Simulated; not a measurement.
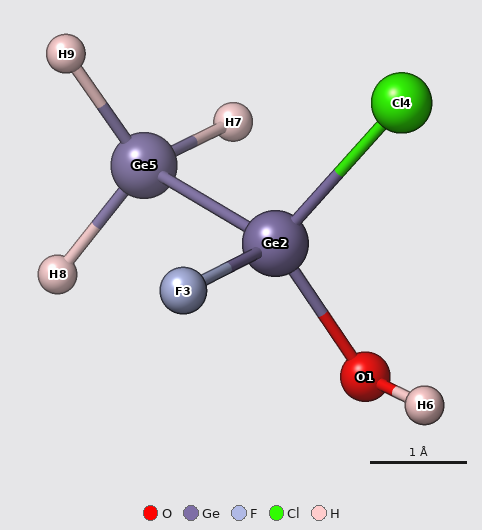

Figure 1. The input geometry (ball-and-stick view, seen at a tilt; atoms are numbered from 1 in the order of the input). Sticks mark near contacts. Bond lengths as drawn: Cl–Ge 2.15 Å, F–Ge 1.74 Å, Ge–Ge 2.42 Å, Ge–H 1.53 Å, Ge–O 1.76 Å and H–O 0.96 Å.

## Single-point calculation, with input and output: Ge2H4ClOF (charge +1)

- system: Ge2H4ClOF, charge +1, multiplicity 10
- method: UKS PBEsol-d4/6-31G

Some settings of this run were made unusual or wrong on purpose. The geometry comes from this level: PBE0-D4/def2-TZVP. Figures and captions count atoms from 1; the log counts them from 0 in places.

The input:
```yaml
crystal:
  periodic: [false, false, false]
  atoms:
    - {symbol: O, position_ang: [-1.319047, 1.330636, 0.861607]}
    - {symbol: Ge, position_ang: [-0.301247, -0.097185, 0.761111]}
    - {symbol: F, position_ang: [0.785638, -0.042056, 2.113751]}
    - {symbol: Cl, position_ang: [-1.501339, -1.836736, 1.150439]}
    - {symbol: Ge, position_ang: [0.901651, -0.173081, -1.334842]}
    - {symbol: H, position_ang: [-1.874435, 1.350272, 1.646674]}
    - {symbol: H, position_ang: [-0.132008, -0.271174, -2.459315]}
    - {symbol: H, position_ang: [1.732402, 1.106881, -1.455021]}
    - {symbol: H, position_ang: [1.796883, -1.413756, -1.301602]}
basis:
  gaussian: {orbitals: 6-31G}
total_charge: 1
magnetization: {spin_polarized: true, initial_magnetization: 9}
hamiltonian: {xc: {name: PBEsol}, dispersion: d4}
accuracy: high
scf: {lower_state_search: light}
output: {forces: true}
```

Hardware: 2 CPU threads, shared host.

Launch command:
```bash
dft run in.yaml --threads 2 --pin off --events-out ev --progress --plain --max-ram 32768MiB --backend cpu
```

The program's output:
```
Functional definition: PBEsol
  name "PBEsol"
  cite "Perdew et al., Phys. Rev. Lett. 100, 136406 (2008) doi:10.1103/PhysRevLett.100.136406"
  cite "Perdew, Burke & Ernzerhof, Phys. Rev. Lett. 77, 3865 (1996) doi:10.1103/PhysRevLett.77.3865"
  parent pbesol
  exchange = pbesol_x
  correlation = pbesol_c
1950 factors; integrals over basis functions are off by at most 7.0e-9 eV
mean field evaluation 1: about -130149.9605 eV, gradient 8.0e1 eV
mean field evaluation 2: about -129454.8258 eV, gradient 2.3e2 eV
mean field evaluation 4: about -130019.0590 eV, gradient 1.5e2 eV
mean field evaluation 8: about -130187.7093 eV, gradient 2.4e0 eV
mean field evaluation 16: about -130188.0001 eV, gradient 4.7e-3 eV
mean field evaluation 32: about -130182.2731 eV, gradient 2.4e1 eV
mean field evaluation 64: about -130187.5804 eV, gradient 6.5e0 eV
mean field evaluation 96: about -130187.3661 eV, gradient 7.2e0 eV
mean field -130188.00010831 eV, -4784.3207593846 hartree, gradient 9.3e-8 eV, S^2 24.753555; 10 other end points of the search recorded, 0 dependent functions left out
the calculation of the forces begins
reference -130188.00011341 eV, -4784.3207595720 hartree; 55, 46 occupied and 42, 51 virtual orbitals, 1950 factors
Total energy: -130188.07334016 eV, -4784.3234506054 hartree
Atom 0 at    -1.319047     1.330636     0.861607 Å, force    -2.202148     5.278788    -1.744794 eV/Å
Atom 1 at    -0.301247    -0.097185     0.761111 Å, force     4.173389    -0.369512    -5.687636 eV/Å
Atom 2 at     0.785638    -0.042056     2.113751 Å, force     3.258292     0.037733     5.063705 eV/Å
Atom 3 at    -1.501339    -1.836736     1.150439 Å, force    -4.045356    -5.880571     1.882256 eV/Å
Atom 4 at     0.901651    -0.173081    -1.334842 Å, force    -1.581150     0.321232     2.392418 eV/Å
Atom 5 at    -1.874435     1.350272     1.646674 Å, force    -2.472921     0.886931     2.952000 eV/Å
Atom 6 at    -0.132008    -0.271174    -2.459315 Å, force    -4.871070    -0.512524    -5.081754 eV/Å
Atom 7 at     1.732402     1.106881    -1.455021 Å, force     3.757810     6.016814    -0.219610 eV/Å
Atom 8 at     1.796883    -1.413756    -1.301602 Å, force     3.983154    -5.778891     0.443415 eV/Å
Dipole moment:    -0.462235    -0.118506    -0.124081 e Å
```

What the run reported:

- outcome: converged
- total energy: −130188.0733 eV
- mean-field energy: −130188.0001 eV
- dispersion energy: −0.0732 eV
- ⟨S²⟩: 24.754
- SCF solution under orbital rotations: stable
- largest force (length of the vector): 7.382 eV/Å
- wall time: 25 s (CPU time 48 s)
- peak memory: 0.38 GiB

A setting was made wrong on purpose: spin. The run converged all the same; its numbers are those of the faulty input and shouldn't be used.

Hardware: 2 threads of AMD EPYC 7R13. The machine was shared, and the program was a development build.
